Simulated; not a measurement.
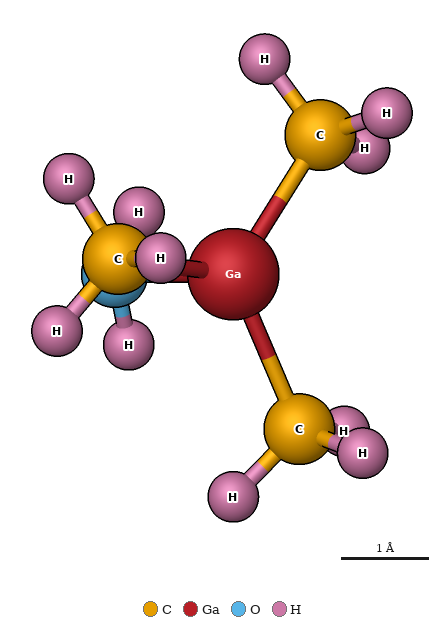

**Figure 1.** The starting structure (ball-and-stick view, seen at a tilt). Sticks mark near contacts.

**C₃H₁₁GaO: molecular dynamics (part 1 of 3)**

C₃H₁₁GaO, SMILES [CH3][Ga-]([CH3])([CH3])[OH2+], computed with RKS r2SCAN-d3bj/6-31G*.

The geometry comes from this level: PBE0-D4/def2-TZVP.

**Input**
```yaml
crystal:
  periodic: [false, false, false]
  atoms:
    - {symbol: C, position_ang: [-0.648964, 0.727060, -1.730449]}
    - {symbol: Ga, position_ang: [0.152072, -0.182718, -0.149843]}
    - {symbol: C, position_ang: [1.729467, 0.662334, 0.724883]}
    - {symbol: C, position_ang: [-0.195753, -2.110563, 0.135382]}
    - {symbol: O, position_ang: [-1.326482, 0.685927, 1.305787]}
    - {symbol: H, position_ang: [-0.606152, 1.817733, -1.653471]}
    - {symbol: H, position_ang: [-0.102700, 0.453659, -2.638384]}
    - {symbol: H, position_ang: [-1.690068, 0.430994, -1.891877]}
    - {symbol: H, position_ang: [1.849018, 0.335001, 1.762256]}
    - {symbol: H, position_ang: [1.683039, 1.755460, 0.708847]}
    - {symbol: H, position_ang: [2.647017, 0.378330, 0.200539]}
    - {symbol: H, position_ang: [0.010596, -2.409017, 1.165979]}
    - {symbol: H, position_ang: [0.445506, -2.713825, -0.514525]}
    - {symbol: H, position_ang: [-1.231498, -2.370781, -0.095649]}
    - {symbol: H, position_ang: [-0.830807, 1.248974, 1.909283]}
    - {symbol: H, position_ang: [-1.907091, 1.268736, 0.805642]}
basis:
  gaussian: {orbitals: "6-31G*"}
hamiltonian: {xc: {name: r2SCAN}, dispersion: d3bj}
md: {timestep: 1 fs, n_steps: 30, ensemble: nve, temperature: 500, initial_velocities: maxwell_boltzmann, seed: 243}
```

Command:
```bash
dft run in.yaml --threads 4 --pin off --events-out ev --progress --plain --max-ram 11315MiB
```

**Output**
```
Warning: the engine holds no damping parameters fitted to this dispersion correction and functional, so the run takes those fitted to r2scan beside the three-body term, which d3bj leaves out (hamiltonian.dispersion, under Limitations)
Functional definition: r2SCAN
  name "r2SCAN"
  cite "Furness, Kaplan, Ning, Perdew & Sun, J. Phys. Chem. Lett. 11, 8208 (2020) doi:10.1021/acs.jpclett.0c02405"
  cite "Furness, Kaplan, Ning, Perdew & Sun, J. Phys. Chem. Lett. 11, 9248 (2020) doi:10.1021/acs.jpclett.0c03077"
  parent r2scan
  parameter k0 = 0.174
  parameter k1 = 0.065
  parameter a1 = 4.9479
  exchange = r2scan_x(k0 = k0, k1 = k1, a1 = a1)
  correlation = r2scan_c
1528 factors; their error is unknown
mean field evaluation 1: about -57687.2389 eV, gradient 9.1e1 eV
mean field evaluation 2: about -57673.7149 eV, gradient 1.2e2 eV
mean field evaluation 4: about -57704.6757 eV, gradient 4.1e0 eV
mean field evaluation 8: about -57704.7227 eV, gradient 4.4e-2 eV
mean field evaluation 16: about -57704.6597 eV, gradient 4.2e-5 eV
mean field -57704.65966966 eV, -2120.6071292370 hartree, gradient 4.1e-5 eV, S^2 0.000000; 0 other end points of the search recorded, 0 dependent functions left out
the calculation of the forces begins
reference -57704.65968319 eV, -2120.6071297339 hartree; 34, 34 occupied and 83, 83 virtual orbitals, 1528 factors
md step     0: t =     0.00 fs  T =   500.0 K  F+E_penalty+E_count = -57704.75115471 eV  E_kin = 0.904820 eV  conserved = -57703.84633472 eV  (26 SCF iters)
these checks for a lower state are left out or cut short: starts, cluster_reference, orbital_swaps, neighbouring_geometries, increment
1528 factors; their error is unknown
mean field -57704.56126240 eV, -2120.6035128368 hartree, gradient 1.1e-5 eV, S^2 0.000000; 0 other end points of the search recorded, 0 dependent functions left out
the calculation of the forces begins
reference -57704.56127595 eV, -2120.6035133347 hartree; 34, 34 occupied and 83, 83 virtual orbitals, 1528 factors
md step     1: t =     1.00 fs  T =   450.5 K  F+E_penalty+E_count = -57704.65281524 eV  E_kin = 0.815252 eV  conserved = -57703.83756277 eV  (29 SCF iters)
[... from here on the SCF iterations and repeated set-up lines of each step are left out, up to the last step ...]
md step     2: t =     2.00 fs  T =   347.6 K  F+E_penalty+E_count = -57704.45326181 eV  E_kin = 0.629051 eV  conserved = -57703.82421106 eV  (29 SCF iters)
md step     3: t =     3.00 fs  T =   291.8 K  F+E_penalty+E_count = -57704.34919767 eV  E_kin = 0.528048 eV  conserved = -57703.82114969 eV  (29 SCF iters)
md step     4: t =     4.00 fs  T =   312.6 K  F+E_penalty+E_count = -57704.39322702 eV  E_kin = 0.565643 eV  conserved = -57703.82758431 eV  (29 SCF iters)
md step     5: t =     5.00 fs  T =   362.2 K  F+E_penalty+E_count = -57704.49098354 eV  E_kin = 0.655518 eV  conserved = -57703.83546549 eV  (28 SCF iters)
md step     6: t =     6.00 fs  T =   375.1 K  F+E_penalty+E_count = -57704.51863407 eV  E_kin = 0.678755 eV  conserved = -57703.83987955 eV  (28 SCF iters)
md step     7: t =     7.00 fs  T =   321.9 K  F+E_penalty+E_count = -57704.41664142 eV  E_kin = 0.582435 eV  conserved = -57703.83420604 eV  (29 SCF iters)
md step     8: t =     8.00 fs  T =   255.4 K  F+E_penalty+E_count = -57704.28262740 eV  E_kin = 0.462208 eV  conserved = -57703.82041901 eV  (28 SCF iters)
md step     9: t =     9.00 fs  T =   270.5 K  F+E_penalty+E_count = -57704.31080141 eV  E_kin = 0.489478 eV  conserved = -57703.82132291 eV  (30 SCF iters)
md step    10: t =    10.00 fs  T =   355.9 K  F+E_penalty+E_count = -57704.48294231 eV  E_kin = 0.644004 eV  conserved = -57703.83893811 eV  (28 SCF iters)
md step    11: t =    11.00 fs  T =   390.7 K  F+E_penalty+E_count = -57704.55218172 eV  E_kin = 0.707019 eV  conserved = -57703.84516295 eV  (29 SCF iters)
md step    12: t =    12.00 fs  T =   324.0 K  F+E_penalty+E_count = -57704.42006964 eV  E_kin = 0.586344 eV  conserved = -57703.83372611 eV  (31 SCF iters)
md step    13: t =    13.00 fs  T =   232.0 K  F+E_penalty+E_count = -57704.24244918 eV  E_kin = 0.419831 eV  conserved = -57703.82261858 eV  (31 SCF iters)
md step    14: t =    14.00 fs  T =   198.5 K  F+E_penalty+E_count = -57704.18263869 eV  E_kin = 0.359285 eV  conserved = -57703.82335334 eV  (29 SCF iters)
md step    15: t =    15.00 fs  T =   225.3 K  F+E_penalty+E_count = -57704.23756790 eV  E_kin = 0.407712 eV  conserved = -57703.82985574 eV  (29 SCF iters)
md step    16: t =    16.00 fs  T =   260.8 K  F+E_penalty+E_count = -57704.30766354 eV  E_kin = 0.472043 eV  conserved = -57703.83562068 eV  (29 SCF iters)
md step    17: t =    17.00 fs  T =   257.0 K  F+E_penalty+E_count = -57704.30232623 eV  E_kin = 0.465108 eV  conserved = -57703.83721799 eV  (29 SCF iters)
md step    18: t =    18.00 fs  T =   208.8 K  F+E_penalty+E_count = -57704.20762233 eV  E_kin = 0.377878 eV  conserved = -57703.82974448 eV  (29 SCF iters)
md step    19: t =    19.00 fs  T =   179.4 K  F+E_penalty+E_count = -57704.14424376 eV  E_kin = 0.324631 eV  conserved = -57703.81961262 eV  (29 SCF iters)
md step    20: t =    20.00 fs  T =   235.1 K  F+E_penalty+E_count = -57704.25137837 eV  E_kin = 0.425500 eV  conserved = -57703.82587866 eV  (31 SCF iters)
md step    21: t =    21.00 fs  T =   329.1 K  F+E_penalty+E_count = -57704.43702723 eV  E_kin = 0.595517 eV  conserved = -57703.84151023 eV  (30 SCF iters)
md step    22: t =    22.00 fs  T =   353.4 K  F+E_penalty+E_count = -57704.48164288 eV  E_kin = 0.639576 eV  conserved = -57703.84206701 eV  (31 SCF iters)
md step    23: t =    23.00 fs  T =   298.8 K  F+E_penalty+E_count = -57704.37019870 eV  E_kin = 0.540630 eV  conserved = -57703.82956846 eV  (29 SCF iters)
md step    24: t =    24.00 fs  T =   250.5 K  F+E_penalty+E_count = -57704.27651742 eV  E_kin = 0.453271 eV  conserved = -57703.82324599 eV  (30 SCF iters)
md step    25: t =    25.00 fs  T =   259.9 K  F+E_penalty+E_count = -57704.29761826 eV  E_kin = 0.470303 eV  conserved = -57703.82731574 eV  (30 SCF iters)
md step    26: t =    26.00 fs  T =   302.2 K  F+E_penalty+E_count = -57704.37942531 eV  E_kin = 0.546942 eV  conserved = -57703.83248283 eV  (30 SCF iters)
md step    27: t =    27.00 fs  T =   333.2 K  F+E_penalty+E_count = -57704.43840736 eV  E_kin = 0.602933 eV  conserved = -57703.83547438 eV  (29 SCF iters)
md step    28: t =    28.00 fs  T =   326.2 K  F+E_penalty+E_count = -57704.42590344 eV  E_kin = 0.590324 eV  conserved = -57703.83557954 eV  (28 SCF iters)
md step    29: t =    29.00 fs  T =   288.7 K  F+E_penalty+E_count = -57704.35130720 eV  E_kin = 0.522368 eV  conserved = -57703.82893871 eV  (29 SCF iters)
these checks for a lower state are left out or cut short: starts, cluster_reference, orbital_swaps, neighbouring_geometries, increment
1528 factors; their error is unknown
mean field -57704.22848448 eV, -2120.5912834737 hartree, gradient 1.1e-5 eV, S^2 0.000000; 0 other end points of the search recorded, 0 dependent functions left out
the calculation of the forces begins
reference -57704.22849804 eV, -2120.5912839721 hartree; 34, 34 occupied and 83, 83 virtual orbitals, 1528 factors
1528 factors; their error is unknown
mean field evaluation 256: about -57704.2907 eV, gradient 3.9e-1 eV
mean field -57704.22848448 eV, -2120.5912834737 hartree, gradient 1.2e-5 eV, S^2 0.000000; 1 other end points of the search recorded, 0 dependent functions left out
the calculation of the forces begins
reference -57704.22849804 eV, -2120.5912839721 hartree; 34, 34 occupied and 83, 83 virtual orbitals, 1528 factors
md step    30: t =    30.00 fs  T =   275.8 K  F+E_penalty+E_count = -57704.32092000 eV  E_kin = 0.499027 eV  conserved = -57703.82189283 eV  (29 SCF iters)
```

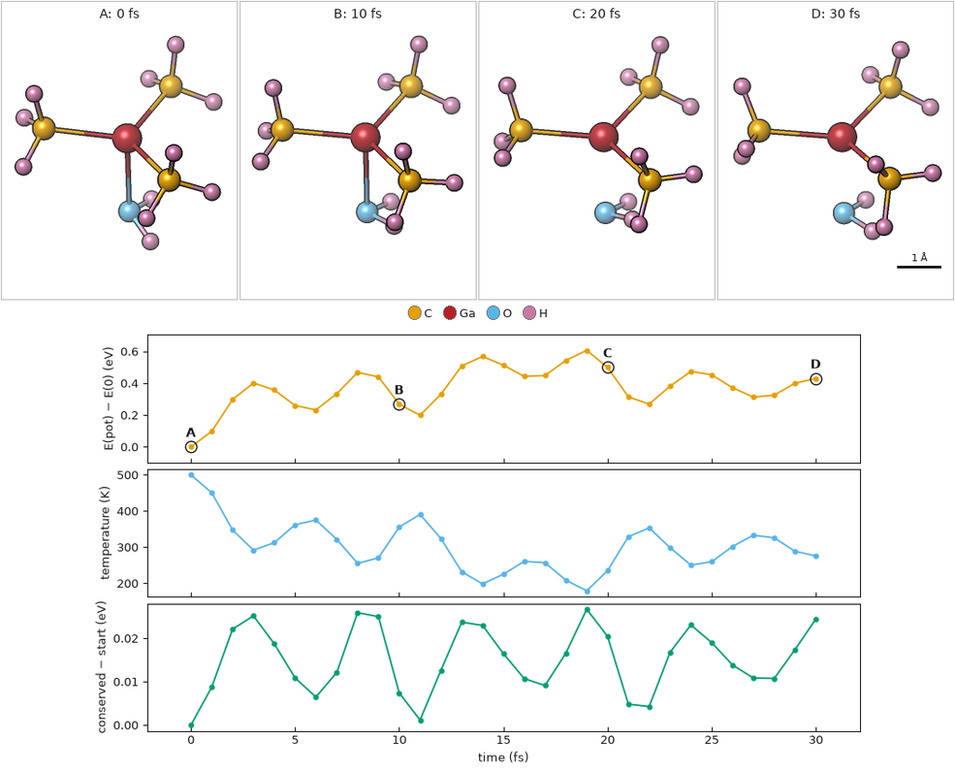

**Figure 2.** Frames of the molecular dynamics (ball-and-stick, seen at a tilt) above the curves, on which the letters mark them. The trajectory kept here has 31 frames over 30 fs. The temperature starts at 500 K, ranges from 179 to 500 K and averages 274 K over the second half. The potential energy ends 0.430 eV above its first value. The conserved quantity stays within 0.027 eV. After an unweighted best fit of the last frame on the first, the root-mean-square displacement is 0.42 Å, and H12 has moved furthest (0.81 Å).

```
Total energy: -57704.32093356 eV, -2120.5946809148 hartree
Atom 0 at    -0.617154     0.821327    -1.675653 Å, force    -2.648296    -0.912519     2.157481 eV/Å
Atom 1 at     0.166539    -0.214842    -0.144020 Å, force    -0.014630     0.449656     0.175376 eV/Å
Atom 2 at     1.726319     0.748175     0.622254 Å, force    -0.259902    -1.162550     1.452852 eV/Å
Atom 3 at    -0.229164    -2.111436     0.165917 Å, force     1.522984    -0.249852    -2.247980 eV/Å
Atom 4 at    -1.377970     0.647410     1.316491 Å, force     0.170972     0.378372    -0.270126 eV/Å
Atom 5 at    -0.199526     1.764121    -1.783187 Å, force     1.284476     1.977387    -0.427562 eV/Å
Atom 6 at    -0.484231     0.223892    -2.522717 Å, force     0.286991    -0.841581    -1.835631 eV/Å
Atom 7 at    -1.742697     1.021750    -1.615505 Å, force     1.077765    -0.487987     0.014129 eV/Å
Atom 8 at     1.978633     0.440884     1.698989 Å, force    -0.034989     0.333691    -1.493078 eV/Å
Atom 9 at     1.541221     1.801576     0.599204 Å, force    -0.218147     1.050090     0.111243 eV/Å
Atom 10 at     2.559307     0.594996    -0.052436 Å, force     0.633853    -0.260139     0.001275 eV/Å
Atom 11 at    -0.822678    -2.153048     1.023113 Å, force    -0.868078    -0.446511     1.813955 eV/Å
Atom 12 at     0.653608    -2.795314     0.167486 Å, force    -0.448229     0.541544     0.546947 eV/Å
Atom 13 at    -0.823669    -2.481695    -0.669858 Å, force    -0.373361    -0.012684    -0.172187 eV/Å
Atom 14 at    -0.856250     1.201220     1.926604 Å, force    -0.041547    -0.161656    -0.051507 eV/Å
Atom 15 at    -1.663709     1.274501     0.620373 Å, force    -0.069861    -0.195261     0.224813 eV/Å
Dipole moment:    -0.189001     0.452874     0.212645 e Å
```

**Trajectory as extended XYZ (Å, eV, eV/Å), 29 of the 31 frames kept, from step=0 to step=30**
```
16
Properties=species:S:1:pos:R:3:forces:R:3 step=0 time_fs=0.0 energy=-57704.75115 temperature=500.0
C    -0.6490    0.7271   -1.7304    0.0800  -0.0924   0.1722
Ga    0.1521   -0.1827   -0.1498   -0.0414   0.0288   0.0409
C     1.7295    0.6623    0.7249   -0.1720  -0.0855  -0.0880
C    -0.1958   -2.1106    0.1354    0.0454   0.1965  -0.0392
O    -1.3265    0.6859    1.3058    0.0230  -0.5859  -0.0325
H    -0.6062    1.8177   -1.6535    0.0065   0.1549   0.0063
H    -0.1027    0.4537   -2.6384    0.0751  -0.0378  -0.1092
H    -1.6901    0.4310   -1.8919   -0.1410  -0.0385  -0.0181
H     1.8490    0.3350    1.7623    0.0122  -0.0425   0.1403
H     1.6830    1.7555    0.7088   -0.0018   0.1552  -0.0024
H     2.6470    0.3783    0.2005    0.1105  -0.0387  -0.0727
H     0.0106   -2.4090    1.1660    0.0259  -0.0340   0.1426
H     0.4455   -2.7138   -0.5145    0.0848  -0.0769  -0.0856
H    -1.2315   -2.3708   -0.0956   -0.1431  -0.0292  -0.0293
H    -0.8308    1.2490    1.9093    0.2158   0.2592   0.1905
H    -1.9071    1.2687    0.8056   -0.1799   0.2668  -0.2159
16
Properties=species:S:1:pos:R:3:forces:R:3 step=1 time_fs=1.0 energy=-57704.65282 temperature=450.5
C    -0.6535    0.7306   -1.7273    1.2879   0.7735  -0.4586
Ga    0.1533   -0.1841   -0.1492   -0.1516   0.0952  -0.0057
C     1.7302    0.6630    0.7222   -0.1131   0.7934  -1.3216
C    -0.1972   -2.1104    0.1335   -0.3933   0.2022   1.0086
O    -1.3287    0.6832    1.3090   -0.1582  -0.5920  -0.2345
H    -0.5972    1.8598   -1.6536    0.0826  -1.0084  -0.1881
H    -0.0820    0.4045   -2.6511   -0.5183   0.4730   0.8044
H    -1.6813    0.4673   -1.8988   -0.7858  -0.2698  -0.1136
H     1.8233    0.3407    1.7321    0.2308  -0.3674   1.1539
H     1.6724    1.7763    0.7058    0.0221  -0.4916   0.0070
H     2.6566    0.3917    0.1843   -0.1763   0.0237   0.1752
H    -0.0181   -2.3865    1.2099   -0.0648   0.0945  -0.8888
H     0.4459   -2.6997   -0.5039    0.4768  -0.3955  -0.1967
H    -1.2287   -2.3952   -0.1229    0.0518   0.1218   0.0845
H    -0.8400    1.2506    1.9083    0.3315   0.3688   0.3294
H    -1.8749    1.2711    0.7724   -0.1220   0.1786  -0.1553
16
Properties=species:S:1:pos:R:3:forces:R:3 step=2 time_fs=2.0 energy=-57704.45326 temperature=347.6
C    -0.6570    0.7347   -1.7246    1.9949   1.1848  -0.7978
Ga    0.1546   -0.1854   -0.1486   -0.2618   0.1526  -0.0550
C     1.7309    0.6643    0.7185   -0.0534   1.3829  -2.1479
C    -0.1989   -2.1101    0.1324   -0.7747   0.2002   1.6093
O    -1.3310    0.6801    1.3121   -0.2948  -0.2684  -0.3946
H    -0.5874    1.8922   -1.6555    0.1397  -1.7082  -0.3090
H    -0.0662    0.3599   -2.6561   -0.8947   0.8741   1.3226
H    -1.6801    0.5010   -1.9068   -1.1291  -0.3998  -0.1743
H     1.7997    0.3429    1.7130    0.3781  -0.5773   1.7976
H     1.6619    1.7925    0.7027    0.0450  -0.9251   0.0180
H     2.6645    0.4053    0.1698   -0.3879   0.0524   0.3848
H    -0.0475   -2.3630    1.2453   -0.0680   0.1126  -1.5831
H     0.4509   -2.6894   -0.4951    0.7311  -0.5847  -0.1985
H    -1.2254   -2.4184   -0.1494    0.2351   0.2666   0.1986
H    -0.8460    1.2558    1.9104    0.2810   0.2946   0.2667
H    -1.8439    1.2753    0.7376    0.0596  -0.0574   0.0626
```

The run behind this (16 atoms in its input) took 93 s of wall time on 4 threads of Arm Neoverse V1. The host was shared, so the time is rough. The program was a development build.
